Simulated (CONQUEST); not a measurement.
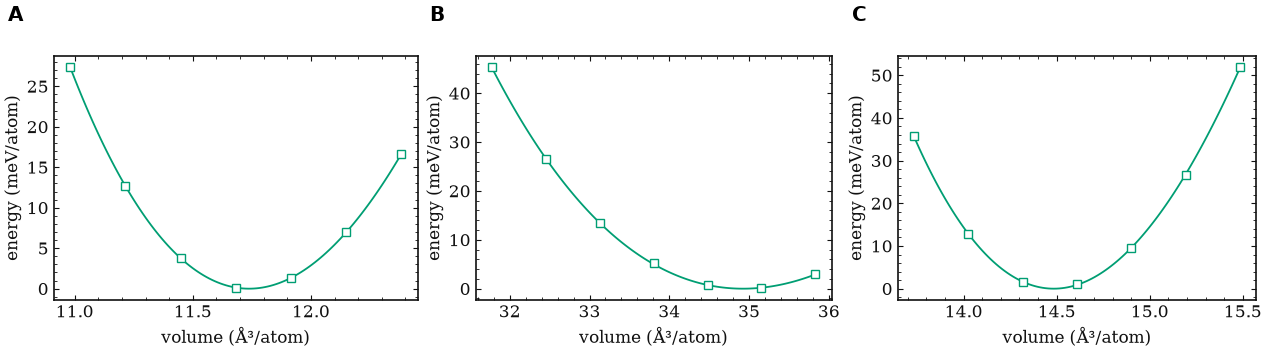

Each panel shows the energy against volume for one of these solids: BP, F-43m (No. 216); Sn, Fd-3m (No. 227); TiOs, Pm-3m (No. 221).

Method: DFT in numerical atomic orbitals with pseudopotentials, no spin polarisation; energies at scaled volumes of the given cell, shape and fractions fixed, counted from the fit's minimum, third-order Birch-Murnaghan fit (CONQUEST 1.3). Level: PBEsol.

> Match the panels to the solids.

A is BP (energy from 0.13 meV/atom to 27.33 meV/atom, V0 11.74 Å³/atom, B0 163 GPa); B is Sn (energy from 0.05 meV/atom to 45.32 meV/atom, V0 34.92 Å³/atom, B0 41.8 GPa); C is TiOs (energy from 1.20 meV/atom to 51.90 meV/atom, V0 14.48 Å³/atom, B0 268 GPa).

Timing: 3 timed runs behind this (PBEsol equation of state) needed 4 to 18 min of wall time each, on one thread of various AMD EPYC and Intel Xeon processors. The hosts were shared, so the times are rough.
